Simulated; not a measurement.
# GaP (F-43m): G0W0 on DFT+U starts

Aim: G0W0 for GaP (F-43m) as the U on Ga d of the start is raised.

Method: G0W0 on a series of starts, plane waves, PAW.

**What was measured.**

- Gap 2.25 ± 0.04 eV: optical gap from Tauc plot (fundamental, indirect); spectroscopic ellipsometry, Tauc-Lorentz fit and Tauc plot; 300 K; film (GaP layer on Si reference sample) on Si (“Assessment of GaPSb/Si tandem material association properties for photoelectrochemical cells”, 2020, arxiv:2002.02774).

This is a report of a sequence of runs, with most program output left out.

**1. The structure**

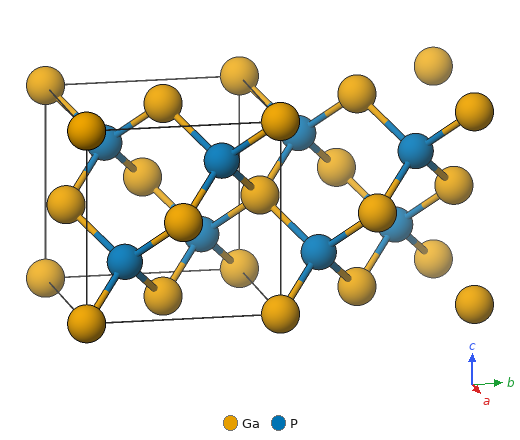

The starting structure, seen slightly off an axis (gallium orange, phosphorus blue). 1×2×1 cells are drawn. This picture shows the conventional cell, with its axes. Bonds to atoms that aren't drawn are left out. Some periodic images of atoms are drawn too.

The cell and positions come from the Crystallography Open Database and are kept as given unless a step says otherwise.

**2. Start PBE**

Now the one-shot GW correction: screening in the RPA, then the self-energy of the levels asked for. This step takes PAW set soft_1 files.

This step: G0W0 on PBE, plane waves, PAW; PAW set soft_1.

Contents of input.yaml:

```yaml
crystal:
  lattice:
    - [0.0, 2.72525, 2.72525]
    - [2.72525, 0.0, 2.72525]
    - [2.72525, 2.72525, 0.0]
  atoms:
    - { symbol: Ga, position: [0.0, 0.0, 0.0] }
    - { symbol: P, position: [0.25, 0.25, 0.25] }
kpoints:
  mp_grid: { grid: [6, 6, 6] }
hamiltonian:
  xc: pbe
  pseudopotentials: { kind: paw, paw: { folder: soft_1 } }
scf:
  occupations: { method: fixed }
gw:
  n_empty_bands: 168
  ecut_chi: 150.0
  qp_bands: [v2, c2]
  qp_kpoints: band_edges
  screening: { model: contour_deformation }
```

The run is started by

```
dft run input.yaml --threads 3 --pin off --max-ram 92160MiB --backend cuda --events-out ev --progress --plain --runs-dir out --devices 1 --max-vram 13GiB
```

Wall time 19 s (1 × NVIDIA H100 80GB HBM3 (shared by 6 runs) with 3 threads of AMD EPYC 7R13 (Zen 3), shared host); peak memory 1.1 GiB.

This step gave:

| Property | Result |
| --- | --- |
| bands summed | 177 |
| RPA ε∞ on this mesh (eigenvalues) | 12.16, 12.16, 12.16 |
| plane waves in the screening matrix | 169 |
| q-points in the mesh | 216 |
| G0W0 gap on the mesh | 2.160 eV |
| k of the valence top | 0, 0, 0 |
| k of the conduction bottom | 0, -0.5, -0.5 |
| starting gap on the mesh | 1.651 eV |
| Z at the valence top | 0.7650 |
| Z at the conduction bottom | 0.7926 |
| least direct G0W0 gap on the computed points | 2.673 eV |

The gap on the mesh goes from 1.65 eV to 2.16 eV, a correction of +0.51 eV. Between the two edge states, bare exchange in place of the xc potential would open the gap by 5.43 eV, and correlation takes back 4.93 eV.

**3. Start PBE+U(Ga-d,3)**

A Hubbard term shifts the chosen shell in the start, and with it the screening and the orbitals.

This step: G0W0 on PBE+U, plane waves, PAW; PAW set soft_1.

input.yaml, as its differences from that of step 2:

```diff
@@ -12,2 +12,5 @@
   xc: pbe
+  hubbard:
+    projectors: ortho-atomic
+    sites: [{ species: Ga, l: d, u_eff: 3.0 }]
   pseudopotentials: { kind: paw, paw: { folder: soft_1 } }
```

Elapsed: 9.5 s, on 1 × NVIDIA H100 80GB HBM3 (shared by 6 runs) with 3 threads; peak memory 1.1 GiB; 12 s of CPU time.

Numbers from this step:

| Property | Result |
| --- | --- |
| bands summed | 177 |
| RPA ε∞ on this mesh (eigenvalues) | 12.09, 12.09, 12.09 |
| plane waves in the screening matrix | 169 |
| q-points in the mesh | 216 |
| G0W0 gap on the mesh | 2.162 eV |
| k of the valence top | 0, 0, 0 |
| k of the conduction bottom | 0, -0.5, -0.5 |
| starting gap on the mesh | 1.659 eV |
| Z at the valence top | 0.7651 |
| Z at the conduction bottom | 0.7929 |
| least direct G0W0 gap on the computed points | 2.681 eV |

Against the run with 6×6×6 mesh, 168 empty bands, screening to 150 eV, PAW set soft_1 files on PBE, the gap moves by +0.002 eV.

**4. Start PBE+U(Ga-d,4)**

input.yaml, as its differences from that of step 3:

```diff
@@ -14,3 +14,3 @@
     projectors: ortho-atomic
-    sites: [{ species: Ga, l: d, u_eff: 3.0 }]
+    sites: [{ species: Ga, l: d, u_eff: 4.0 }]
   pseudopotentials: { kind: paw, paw: { folder: soft_1 } }
```

Run time: 10 s. Hardware: 1 × NVIDIA H100 80GB HBM3 (shared by 6 runs) with 3 threads; peak memory 1.1 GiB; 12 s of CPU time.

This step gave:

```yaml
bands_summed: 177
rpa_eps_infinity_on_this_mesh_eigenvalues: 12.07, 12.07, 12.07
plane_waves_in_the_screening_matrix: 169
g0w0_gap_on_the_mesh: 2.162 eV
k_of_the_valence_top: 0, 0, 0
k_of_the_conduction_bottom: 0, -0.5, -0.5
starting_gap_on_the_mesh: 1.661 eV
least_direct_g0w0_gap_on_the_computed_points: 2.684 eV
```

Against the run with 6×6×6 mesh, 168 empty bands, screening to 150 eV, PAW set soft_1 files on PBE+U(Ga-d,3), the gap moves by +0.001 eV.

**5. Start PBE+U(Ga-d,5)**

input.yaml, as its differences from that of step 4:

```diff
@@ -14,3 +14,3 @@
     projectors: ortho-atomic
-    sites: [{ species: Ga, l: d, u_eff: 4.0 }]
+    sites: [{ species: Ga, l: d, u_eff: 5.0 }]
   pseudopotentials: { kind: paw, paw: { folder: soft_1 } }
```

Wall time 7.6 s (1 × NVIDIA H100 80GB HBM3 (shared by 6 runs) with 3 threads); peak memory 1.1 GiB.

Numbers from this step:

```
bands summed                                 : 177
RPA ε∞ on this mesh (eigenvalues)            : 12.05, 12.05, 12.05
plane waves in the screening matrix          : 169
G0W0 gap on the mesh                         : 2.163 eV
k of the valence top                         : 0, 0, 0
k of the conduction bottom                   : 0, -0.5, -0.5
starting gap on the mesh                     : 1.664 eV
least direct G0W0 gap on the computed points : 2.686 eV
```

Against the run with 6×6×6 mesh, 168 empty bands, screening to 150 eV, PAW set soft_1 files on PBE+U(Ga-d,4), the gap moves by +0.001 eV.

**6. The series**

All with 6×6×6 mesh, 168 empty bands, screening to 150 eV, PAW set soft_1 files. Times are wall times on 1 × NVIDIA H100 80GB HBM3 (shared by 6 runs) with 3 threads of AMD EPYC 7R13 (Zen 3), shared host, good to a factor of about two.

```
U on Ga d (eV)  starting gap (eV)  G0W0 gap (eV)  shift (eV)  mean RPA ε∞   time
             0               1.65           2.16       +0.51        12.16   19 s
             3               1.66           2.16       +0.50        12.09  9.5 s
             4               1.66           2.16       +0.50        12.07   10 s
             5               1.66           2.16       +0.50        12.05  7.6 s
```

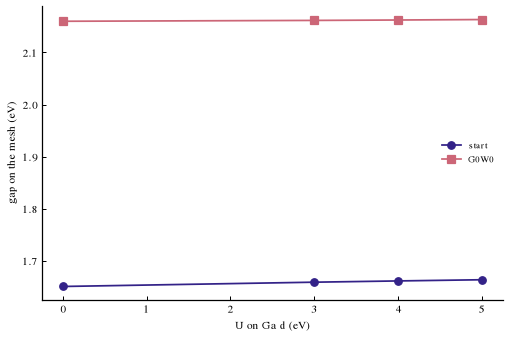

Starting and G0W0 gaps against the U on Ga d.

**7. What came out**

```json
{"PBE": "start 1.65 eV, G0W0 2.16 eV", "PBE+U(Ga-d,3)": "start 1.66 eV, G0W0 2.16 eV", "PBE+U(Ga-d,4)": "start 1.66 eV, G0W0 2.16 eV", "PBE+U(Ga-d,5)": "start 1.66 eV, G0W0 2.16 eV", "known limits": "not at the basis limit; no spin-orbit coupling"}
```

**Reading.** From 0 to 5 eV the starting gap changes by +0.01 eV and the G0W0 gap by +0.003 eV, while the mean ε∞ goes from 12.16 to 12.05. The correction stays positive over the whole series, so no start here reproduces itself. Against experiment, by G0W0@PBE: the gap of 2.16 eV lies −0.09 eV from the measured 2.25 ± 0.04 eV (indirect, 300 K, on Si, 2020). The fundamental gap at the top of the series is 2.16 eV. These are gaps on a coarse mesh. The calculation has static nuclei and no excitons; a measured gap holds zero-point and thermal motion, which mostly lowers it. Bands and cutoff are finite, so the gap is not at the basis limit. The miss can reach some tenths of an eV and take either sign; the mesh is an error of its own. The many-body steps are scalar-relativistic: spin-orbit coupling is not in them.

[Paths, hosts, dates, memory and timing lines, banners, echoed tables and standing remarks are left out of the program output.]

[Logs are printed without paths, hosts, clocks, repeated set-up lines and the standing remarks that a program may print on its own settings, such as how far it seeks lower states.]

[Runs of the session that timed out or met a known fault of the program may be left out.]

[Cells called generated may have been cut or substituted from an entry of the Crystallography Open Database or the Materials Project.]

[Hosts, paths, dates, database ids (printed as entryN), source tags and the programs' standing remarks are cut or masked in the printed files.]
